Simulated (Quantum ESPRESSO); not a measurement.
# How the atoms sit in Y

Y, hexagonal, space group P6₃/mmc (No. 194), a = 3.549 Å and c = 5.488 Å. Cell and atoms were relaxed with LDA in Quantum ESPRESSO.

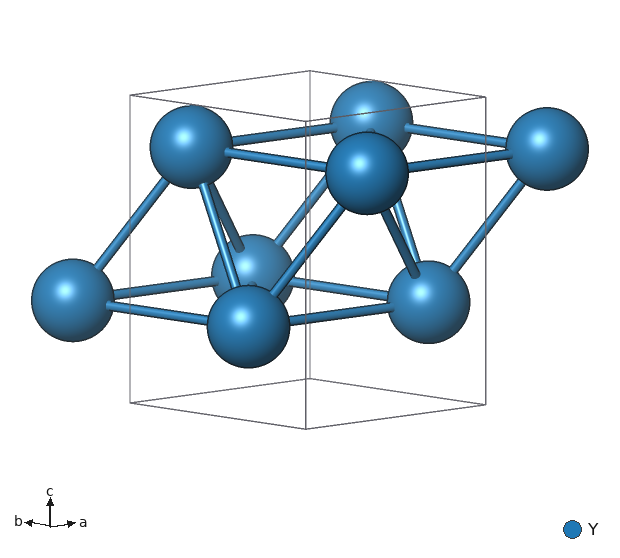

The frame is the conventional cell.

Around each Y lie twelve Y, at the corners of an anticuboctahedron, six at 3.42 Å and six at 3.55 Å.

With 2 formula units in a cell of 59.9 Å³ the density is 4.93 g/cm³.

Measured cost: 3 min on 4 MPI ranks of Arm Neoverse V1, shared host (Quantum ESPRESSO's pw.x, cell relaxation, LDA, Y, 2 atoms, k-mesh 12×12×6, cutoff 1115.7 eV).

[This study's Quantum ESPRESSO runs used version 7.5.]
